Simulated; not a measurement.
# Charge states of F_i in CsCaF₃

An F interstitial, placed in a void with 6 neighbours (F_i) in CsCaF₃ (Pm3̄m), in a supercell of 60 atoms, by PBEsol. Formation energies are given with chemical potentials of the pure elements. For F this is the F-rich limit, where the defect costs the least; other conditions shift all charge states alike. Each straight piece belongs to one charge state, whose charge is the slope; dots mark the transition levels.

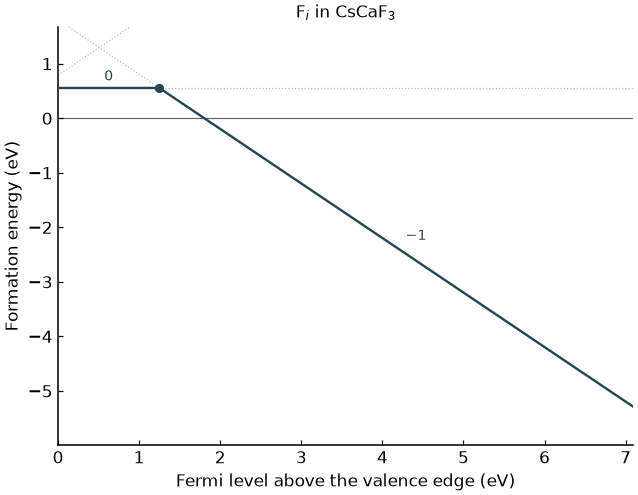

From the valence edge to the conduction edge the lowest charge state goes 0 → −1. The transition level is ε(0/−1) = 1.25 eV above the valence edge. The formation energy is negative above about 1.8 eV; the crystal would take up the defect until the Fermi level leaves that range.

Charge states from +1 to −1 were run. Only this site was run; in some charge states another one may be lower. Charged states carry corrections for the periodic images and the potential's zero, of up to 0.28 eV. The gap of 7.10 eV is that of PBEsol, which is as a rule too small; with a hybrid functional levels can move by an eV or more too.

Unless a measurement is named, the values are calculated.

Wall times in the study that this comes from, which may hold more runs than are used here, all on 4 threads of Arm Neoverse V2, shared host:

| run | level | formula | atoms | charge | k-mesh | cutoff | runs | wall time |
| --- | --- | --- | --- | --- | --- | --- | --- | --- |
| relaxation of atoms | PBEsol | Cs12Ca12F37 | 61 | -1 | 1×1×1 | 420 eV | 1 | 1.8 min |
| relaxation of atoms | PBEsol, spin-polarised | Cs12Ca12F37 | 61 | 0 | 1×1×1 | 420 eV | 1 | 7 min |
| relaxation of atoms | PBEsol | Cs12Ca12F37 | 61 | +1 | 1×1×1 | 420 eV | 1 | 5.6 min |
| relaxation of atoms | PBEsol, spin-polarised | Cs12Ca12F37 | 61 | +1 | 1×1×1 | 420 eV | 1 | 6.3 min |
| SCF | PBEsol | CsCaF3 | 15 | 0 | 1×2×2 | 420 eV | 1 | 2.6 s |
| SCF and bands | PBEsol | CsCaF3 | 5 | 0 | 6×6×6 | 420 eV | 2 | 1.8 s each |
| SCF, from a saved state | PBEsol | Cs12Ca12F37 | 61 | -1 | 2×2×2 | 420 eV | 1 | 86 s |
| SCF, from a saved state | PBEsol, spin-polarised | Cs12Ca12F37 | 61 | 0 | 2×2×2 | 420 eV | 3 | 5.1 to 5.5 min each |
| SCF and fields at the nuclei, from a saved state | PBEsol, spin-polarised | Cs12Ca12F37 | 61 | 0 | 2×2×2 | 420 eV | 1 | 3 min |
| SCF, from a saved state | PBEsol | Cs12Ca12F37 | 61 | +1 | 2×2×2 | 420 eV | 1 | 86 s |
| SCF and fields at the nuclei, from a saved state | PBEsol, spin-polarised | Cs12Ca12F37 | 61 | +1 | 2×2×2 | 420 eV | 1 | 4.1 min |
| SCF | PBEsol | CsCaF3 | 15 | 0 | 2×4×4 | 420 eV | 1 | 4.4 s |
| place-levels (post-processing) | PBEsol | Cs12Ca12F37 | 61 | 0 | – | – | 1 | 0.37 s |

Each time is that of one step. Some steps read the files of earlier runs, which need not all be listed here.
